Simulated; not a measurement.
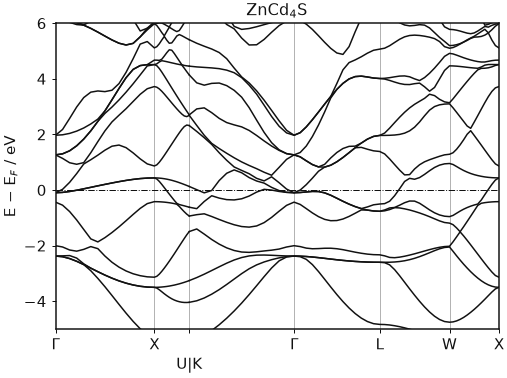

Describe the figure.

Band structure of ZnCd₄S, space group F-43m (No. 216), 6 atoms in the cell. DFT PBE, scalar-relativistic, plane waves, PAW, no spin polarisation, 8×8×8 k mesh, 420 eV cutoff. Energies are counted from the Fermi level.

A metal: bands cross the Fermi level along this path. The last band that the electron count would fill rises to 0.44 eV above the Fermi level at X, leaving holes there, and the next band dips to 0.67 eV below it between Γ and L, holding electrons: an overlap of 1.10 eV. Bands cross the Fermi level on every line of the path. At L the nearest levels lie 0.50 eV below and 1.39 eV above the Fermi level.

The structure is an invented one, so it need not be a known or stable phase.

Run time: the PBE single point behind this (6 atoms in its input) took 2.3 min on one thread of Arm Neoverse V1, with a peak memory of 0.68 GiB. The host was shared, and the program was a development build.
